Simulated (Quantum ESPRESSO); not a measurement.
# Wannier-interpolated electron–phonon scattering in Pd (Fm-3m)

Wanted: λ, Tc and ρ(T) of Pd (Fm-3m) from Quantum ESPRESSO and EPW.

Program: Quantum ESPRESSO 7.5. Level of theory: DFT PBEsol, scalar-relativistic, plane waves, PseudoDojo 0.4.1 norm-conserving pseudopotentials. Results are calculated unless marked as measured.

Experimental background.

For Pd (bulk crystal), “Nearly itinerant ferromagnetism in CaNi2 and CaNi3” (2012, arxiv:1204.6355) quotes earlier work: Sommerfeld coefficient γ (elemental Pd, earlier literature) 9.45 mJ/(mol K²).

In doubt: a PseudoDojo file used here is known to give poor structures and forces, which bears on pressures, cells, forces and phonons.

## 1. Set-up

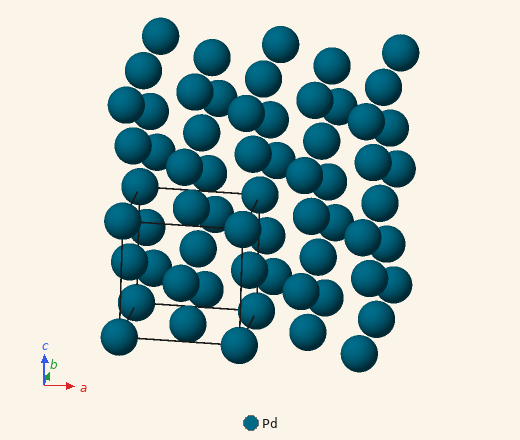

The cell as given, slightly off an axis (palladium blue). 2×2×2 cells are drawn. This picture shows the conventional cell, with its axes. Some periodic images of atoms are drawn too.

## 2. Relaxation

The cell is relaxed under the functional used for all that follows.

relax.in

```
&control
   calculation = 'vc-relax'
   prefix = 'x'
   outdir = './tmp'
   pseudo_dir = './pseudo'
   tprnfor = .true.
   tstress = .true.
   etot_conv_thr = 1.0d-05
   forc_conv_thr = 4.0d-04
/
&system
   ibrav = 0
   nat = 1
   ntyp = 1
   ecutwfc = 82.0
   occupations = 'smearing'
   smearing = 'mv'
   degauss = 0.02
/
&electrons
   conv_thr = 1.0d-11
/
&ions
/
&cell
   press_conv_thr = 0.4
/
ATOMIC_SPECIES
 Pd    106.4200  Pd.upf
CELL_PARAMETERS angstrom
     0.000000000    1.946500000    1.946500000
     1.946500000    0.000000000    1.946500000
     1.946500000    1.946500000    0.000000000
ATOMIC_POSITIONS crystal
 Pd     0.000000000   0.000000000   0.000000000
K_POINTS automatic
 12 12 12 0 0 0
```

The run is started by

```console
OMP_NUM_THREADS=1 mpirun -n 8 pw.x -nk 8 -in relax.in > relax.out
```

What it wrote:

```text
Program PWSCF v.7.5

     This program is part of the open-source Quantum ESPRESSO suite
     for quantum simulation of materials; please cite
         "P. Giannozzi et al., J. Phys.:Condens. Matter 21 395502 (2009);
         "P. Giannozzi et al., J. Phys.:Condens. Matter 29 465901 (2017);
         "P. Giannozzi et al., J. Chem. Phys. 152 154105 (2020);
     in publications or presentations arising from this work. More details at

     Message from routine setup:
     using ibrav=0 with symmetry is DISCOURAGED, use correct ibrav instead

     G-vector sticks info
     --------------------
     sticks:   dense  smooth     PW     G-vecs:    dense   smooth      PW
     Sum         595     595    199                 9841     9841    1807

     Using Slab Decomposition

     bravais-lattice index     =            0
     lattice parameter (alat)  =       5.2020  a.u.
     unit-cell volume          =      99.5382 (a.u.)^3
     number of atoms/cell      =            1
     number of atomic types    =            1
     number of electrons       =        18.00
     number of Kohn-Sham states=           13
     kinetic-energy cutoff     =      82.0000  Ry
     charge density cutoff     =     328.0000  Ry
     scf convergence threshold =      1.0E-11
     mixing beta               =       0.7000
     number of iterations used =            8  plain     mixing
     energy convergence thresh.=      1.0E-05
     force convergence thresh. =      4.0E-04
     press convergence thresh. =      4.0E-01
     Exchange-correlation= PBESOL
                           (   1   4  10   8   0   0   0)
     nstep                     =           50

     celldm(1)=   5.201975  celldm(2)=   0.000000  celldm(3)=   0.000000
     celldm(4)=   0.000000  celldm(5)=   0.000000  celldm(6)=   0.000000

     crystal axes: (cart. coord. in units of alat)
               a(1) = (   0.000000   0.707107   0.707107 )
               a(2) = (   0.707107   0.000000   0.707107 )
               a(3) = (   0.707107   0.707107   0.000000 )
[...]
number of Kohn-Sham states=           13
     number of k points=    72  Marzari-Vanderbilt smearing, width (Ry)=  0.0200
     estimated scf accuracy    <       0.27785238 Ry
     estimated scf accuracy    <       0.23649802 Ry
     estimated scf accuracy    <       0.00093347 Ry
     estimated scf accuracy    <       0.00002224 Ry
     estimated scf accuracy    <       0.00000052 Ry
     estimated scf accuracy    <       0.00000011 Ry
     estimated scf accuracy    <          3.7E-10 Ry
     estimated scf accuracy    <          4.1E-11 Ry
     the Fermi energy is    20.1249 ev
!    total energy              =    -269.72693857 Ry
     estimated scf accuracy    <          1.6E-14 Ry
     convergence has been achieved in  11 iterations
          total   stress  (Ry/bohr**3)                   (kbar)     P=       -0.20
   JOB DONE.
```

Run time: 7.7 s. Hardware: 8 MPI ranks of Arm Neoverse V2, shared host.

Numbers from this step:

| Property | Result |
| --- | --- |
| free energy | -3669.8220 eV |
| pressure | -0.02 GPa |
| volume per atom | 14.49 Å³/atom |

The volume ends at 14.49 Å³ an atom, -1.8 % from the start.

## 3. Ground state

Linear response needs a tightly converged ground state.

scf.in

```
&control
   calculation = 'scf'
   prefix = 'x'
   outdir = './tmp'
   pseudo_dir = './pseudo'
   tprnfor = .true.
   tstress = .true.
/
&system
   ibrav = 0
   nat = 1
   ntyp = 1
   ecutwfc = 82.0
   occupations = 'smearing'
   smearing = 'mv'
   degauss = 0.02
/
&electrons
   conv_thr = 1.0d-12
/
ATOMIC_SPECIES
 Pd    106.4200  Pd.upf
CELL_PARAMETERS angstrom
     0.000000000    1.934836600    1.934836600
     1.934836600    0.000000000    1.934836600
     1.934836600    1.934836600    0.000000000
ATOMIC_POSITIONS crystal
 Pd     0.000000000   0.000000000   0.000000000
K_POINTS automatic
 12 12 12 0 0 0
```

The run is started by

```console
OMP_NUM_THREADS=1 mpirun -n 8 pw.x -nk 8 -in scf.in > scf.out
```

What it wrote:

```text
[banner, memory and clock lines left out]
[...]
number of Kohn-Sham states=           13
     number of k points=    72  Marzari-Vanderbilt smearing, width (Ry)=  0.0200
     estimated scf accuracy    <       0.27100607 Ry
     estimated scf accuracy    <       0.22095438 Ry
     estimated scf accuracy    <       0.00091908 Ry
     estimated scf accuracy    <       0.00002131 Ry
     estimated scf accuracy    <       0.00000038 Ry
     estimated scf accuracy    <       0.00000009 Ry
     estimated scf accuracy    <          2.2E-10 Ry
     estimated scf accuracy    <          3.3E-11 Ry
     estimated scf accuracy    <          5.0E-12 Ry
     the Fermi energy is    20.1249 ev
!    total energy              =    -269.72693857 Ry
     estimated scf accuracy    <          1.6E-13 Ry
     convergence has been achieved in  10 iterations
          total   stress  (Ry/bohr**3)                   (kbar)     P=       -0.20
```

Run time: 2.7 s. Hardware: 8 MPI ranks; 21 s of CPU time.

This step gave:

| Item | Value |
| --- | --- |
| Fermi energy | 20.12 eV |

The Fermi level lies at 20.12 eV and the pressure is -0.02 GPa.

[end of part 1 of 4]

[The logs of pw.x and epw.x are selected lines.]

[Logs are printed without paths, hosts, clocks, repeated set-up lines and the standing remarks that a program may print on its own settings, such as how far it seeks lower states.]

[Hosts, paths, dates, database ids (printed as entryN), source tags and the programs' standing remarks are cut or masked in the printed files.]
